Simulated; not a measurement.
## Single-point calculation, with input and output: ScHg

System: ScHg (P4mm, 2 atoms in the cell).
Method: DFT PBEsol, scalar-relativistic, plane waves, PAW, no spin polarisation.

The structure derives from an entry of the Crystallography Open Database. It belongs to a series of runs on one base structure; here: atom 2 (Hg) moved by (+0.000, -0.300) A along [1 1 0] and z. Figures and captions count atoms from 1; the log counts them from 0 in places.

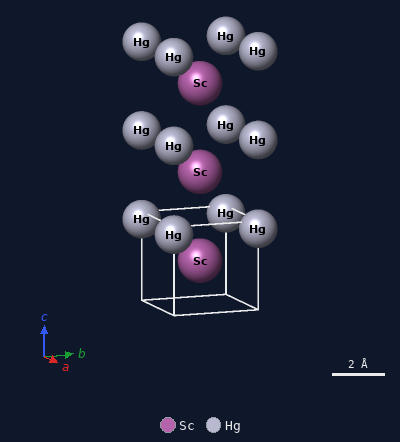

**Figure 1.** The structure (spheres-only view of the cell of the calculation, repeated 1 × 1 × 3, seen slightly off an axis). An atom can appear more than once, as a periodic image.

### The input
```yaml
crystal:
  lattice:
    - [3.48, 0.0, 0.0]
    - [0.0, 3.48, 0.0]
    - [0.0, 0.0, 3.48]
  atoms:
    - { symbol: Sc, position: [0.5, 0.5, 0.5] }
    - { symbol: Hg, position: [0.0, 0.0, -0.0862068966] }
basis:
  ecutwfc: 420
kpoints:
  mp_grid: { grid: [14, 14, 14] }
hamiltonian:
  xc: pbesol
scf:
  occupations: { method: gaussian, width: 0.15 }
output:
  forces: true
  stress: true
  eigenvalues: true
  write_density: true
  write_potential: true
  elf: true
  volumetric_format: npy
```

Machine: 1 thread of Intel Xeon (Granite Rapids), 32 GiB of memory available, shared host.

Run as:
```bash
dft run input.yaml --threads 1 --pin off --max-ram 2560MiB --backend cpu --events-out ev --progress --plain --runs-dir out
```

### What the program printed
```
Engine: dft, x86_64-unknown-linux-gnu
Pseudopotentials: kind: paw
Pseudopotential: Sc, paw, valence charge 11, recommended cutoff 420 eV (normal), Sc.paw
Pseudopotential: Hg, paw, valence charge 20, recommended cutoff 420 eV (normal), Hg.paw
Functional definition: PBEsol
  exchange = pbesol_x
  correlation = pbesol_c
Crystal: 2 atoms, lattice volume = 42.144 Å³
Basis set: ecut = 420 eV, 799 PW (Γ), exchange–correlation on 48×48×48 points (8 copies of the dense FFT grid, shifted against one another)
Bands: 20, of which v1, the nominal top of the filled ones, is band 16 counted from 1 (15 counted from 0)
Symmetry: 8 space group operations
Space group: P4mm (ITA 99), of the structure as read, at distance tolerance 3.5e-5 Å
k-points: 288 of 2744 (time reversal used)
Non-local potential: Sc, projectors of the file, l = 0: 3, l = 1: 2, l = 2: 3, l = 3: 1
Non-local potential: Hg, projectors of the file, l = 0: 3, l = 1: 2, l = 2: 2, l = 3: 1
PAW form: soft (Blöchl's): semilocal exchange-correlation on the pseudo side does not see the compensation charge
PAW frozen core: Sc, regenerated for the run's functional, and the local potential with it (the file was generated under x = pbe(κ = 0.804, μ = 0.2195149727645171), c = pbe(β = 0.06672455060314922))
PAW frozen core: Hg, regenerated for the run's functional, and the local potential with it (the file was generated under x = pbe(κ = 0.804, μ = 0.2195149727645171), c = pbe(β = 0.06672455060314922))
PAW one-centre angular grid: Sc, 590 points (default); XC on 64 Gauss nodes
PAW one-centre angular grid: Hg, 590 points (default); XC on 64 Gauss nodes
Initial density: superposition of atomic densities (neutral atoms: chi_scale 0, normalization atom), corrected by the library's trained network
Initial wavefunctions: pseudopotential atomic-orbital guess
Functional: x = pbesol(κ = 0.804, μ = 0.12345679012345678), c = pbesol(β = 0.046)
SCF iter   1: F=—  HF=-15780.360729 eV  |F-HF|=—  |Δ(HF+E_count)|=         —  Δρ=4.99e-3  dr2=1.03e-2  ethr=1.77e-3  ⟨swp⟩=4.1  Hψ=21614  notcnv=0
preconditioner: auto → Kerker (q_TF=auto, 2.592 Å⁻¹)  [metal: Δε(μ)=0.007 eV  Ē_g=7.939 eV  σ=0.150 eV  W_gap=0.03  n_scr=18 (ndim 8)  ℏωp=22.2 eV  f_vac=0.000  D(μ)=1.99/eV (n_scr^D=18)]
SCF iter   2: F=—  HF=-15780.358914 eV  |F-HF|=—  |Δ(HF+E_count)|=   1.82e-3  Δρ=2.25e-3  dr2=1.96e-3  ethr=3.33e-5  ⟨swp⟩=2.1  Hψ=9211  notcnv=0
SCF iter   3: F=—  HF=-15780.358481 eV  |F-HF|=—  |Δ(HF+E_count)|=   4.33e-4  Δρ=6.61e-4  dr2=1.49e-4  ethr=6.32e-6  ⟨swp⟩=2.8  Hψ=9212  notcnv=0
SCF iter   4: F=—  HF=-15780.358483 eV  |F-HF|=—  |Δ(HF+E_count)|=   2.63e-6  Δρ=1.25e-4  dr2=7.79e-6  ethr=4.82e-7  ⟨swp⟩=1.7  Hψ=6560  notcnv=0
SCF iter   5: F=—  HF=-15780.358417 eV  |F-HF|=—  |Δ(HF+E_count)|=   6.64e-5  Δρ=2.79e-5  dr2=2.33e-7  ethr=2.51e-8  ⟨swp⟩=1.9  Hψ=6845  notcnv=0
SCF iter   6: F=-15780.358417 eV  HF=-15780.358417 eV  |F-HF|=8.91e-9  |Δ(HF+E_count)|=   1.59e-8  Δρ=7.24e-6  dr2=1.86e-8  ethr=3.23e-10  ⟨swp⟩=8.0  Hψ=35138  notcnv=0
SCF 1 converged in 6 iterations: F = -15780.358417 eV  dr2 = 1.86e-8
  greatest PAW one-centre occupation: 1.000 electrons in one spin orbital (limit 2), on the Hg atom at site 1 (counted from 0), in its partial waves of l = 0
```

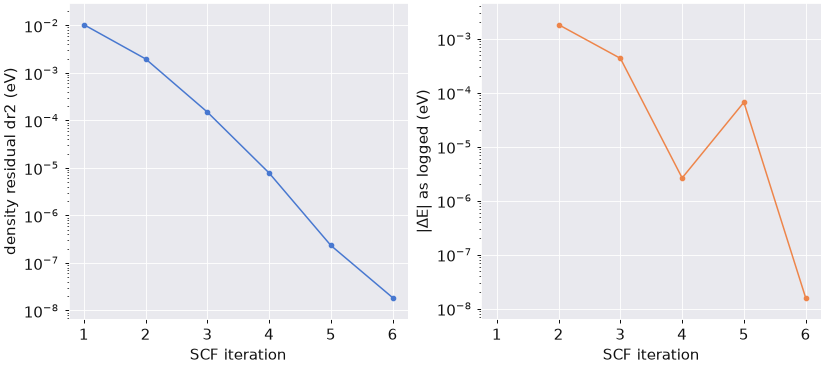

**Figure 2.** Convergence of the self-consistent field: density residual dr2 and size of the energy change against the SCF iteration. The residual falls at every step.

```
SCF converged after 6 iterations
Free energy (F): -15780.358417 eV
Harris-Foulkes:  -15780.358417 eV  (|F-HF|=8.91e-9)
Internal energy: -15780.334798 eV  (E = F + TS)
E sigma→0 (E₀):  -15780.346608 eV
Entropy (-TS):   -0.023619 eV (-11.809 meV/atom)
Fermi energy:    14.448534 eV
--- Per-component energies (eV) ---
  E_band       = -527.829787
  E_kinetic    = 866.141057
  E_local      = -3346.822461  (includes V_loc(G=0)·N_el)
  E_nonlocal   = 156.267760
  E_hartree    = 1373.205966
  E_xc         = -324.554884
  E_vxc        = -393.284278  (∫ρ·V_xc dr)
  E_paw        = -10730.533132  (= ΣΔE_a)
  E_vpaw       = -556.550458  (= ΣTr[D̂ρ^β])
  E_aug_tail   = 0.000880  (compensation charges beyond the density's cutoff)
  E_ewald      = -3774.497662
  E_core_change = 0.457676  (= ΣΔE_core)
  E_smearing   = -0.023619  (= −TS)
  E_closure    = 0.000000  (closes the sum)
  Σ components = -15780.358417   (vs F -15780.358417, Δ=0.00e0)
--- Forces (eV/Å), atoms counted from 1 ---
  atom   1  Sc    -0.00000000     0.00000000    -0.79103087
  atom   2  Hg    -0.00000000     0.00000000     0.79095621
  max |Σ_I F_I| component: 7.47e-5 eV/Å
--- Stress (GPa, compression-positive) ---
        1.558046       0.000000      -0.000000
        0.000000       1.558046       0.000000
       -0.000000       0.000000       0.151901
  P = ⅓ Tr σ = 1.0893 GPa (10.893 kbar)
--- Band table (eV; the first three rows and the last of 288) ---
  k-point 0: bands = ["-101.1704", "-49.5267", "-49.5267", "-49.5093", "-35.3654", "-14.0443", "-14.0443", "-14.0100", "5.8397", "6.3422", "6.4240", "7.1760", "7.2576", "7.2576", "14.5394", "14.8379", "16.8811", "16.8811", "16.9726", "19.4223"]
  k-point 1: bands = ["-101.1704", "-49.5267", "-49.5267", "-49.5096", "-35.3649", "-14.0439", "-14.0439", "-14.0164", "5.9111", "6.3510", "6.4574", "7.1798", "7.2458", "7.2458", "14.5146", "14.8223", "16.7332", "16.7332", "16.9621", "19.4307"]
  k-point 2: bands = ["-101.1704", "-49.5266", "-49.5266", "-49.5105", "-35.3636", "-14.0427", "-14.0427", "-14.0341", "6.1024", "6.3758", "6.5747", "7.1904", "7.2129", "7.2129", "14.3847", "14.7780", "16.4041", "16.4041", "16.9328", "18.5069"]
  k-point 287: bands = ["-101.1701", "-49.5321", "-49.5321", "-49.5146", "-35.3377", "-14.1426", "-14.1426", "-14.1058", "6.6083", "6.6377", "6.6377", "7.7354", "7.7540", "12.2316", "12.7255", "12.7255", "14.0151", "17.4906", "17.5143", "19.4278"]
```

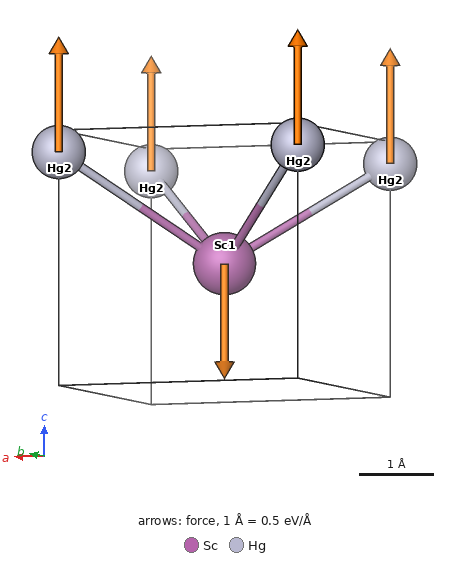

**Figure 3.** Forces on the atoms as orange arrows (ball-and-stick view of the cell of the calculation, seen at an oblique angle; atoms are numbered from 1 in the order of the input). The largest act on Sc1 (0.79 eV/Å); Hg2 (0.79 eV/Å). The geometry is not a stationary point of this energy.

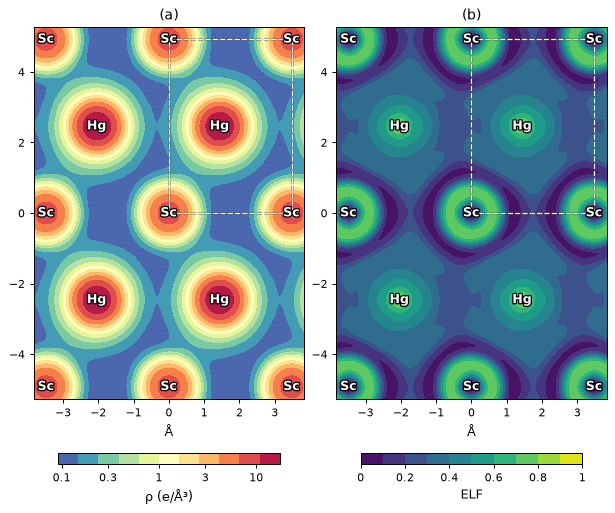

**Figure 4.** (a) valence pseudo-density; (b) electron localisation function on the (110) plane of the conventional cell. The section cuts through Sc and Hg sites. Sc–Hg (2.85 Å): the density is about 0.25 e/Å³ at the midpoint, with its minimum of 0.22 e/Å³ about 1.2 Å from Sc; the ELF is about 0.30 at the midpoint; no shared electron pair. Away from the nuclei the density in this plane falls to 0.09 e/Å³ at its lowest. The strong features right at Sc and Hg lie inside the PAW spheres (semicore, d or f shells) and say nothing about bonding. The fields are those of the smooth PAW valence density.

### Summary

```csv
quantity,value
outcome,converged
space group (tolerance 0.01 Å),P4mm (99)
electrons treated,31
free energy,−15780.3584 eV
Fermi energy,14.449 eV
gap on the k-point mesh,none (metallic)
pressure,1.09 GPa
largest force (length of the vector),0.791 eV/Å
wall time,13 s
peak memory,0.56 GiB
```

### Remarks

Spin–orbit coupling is left out, which matters for Hg.
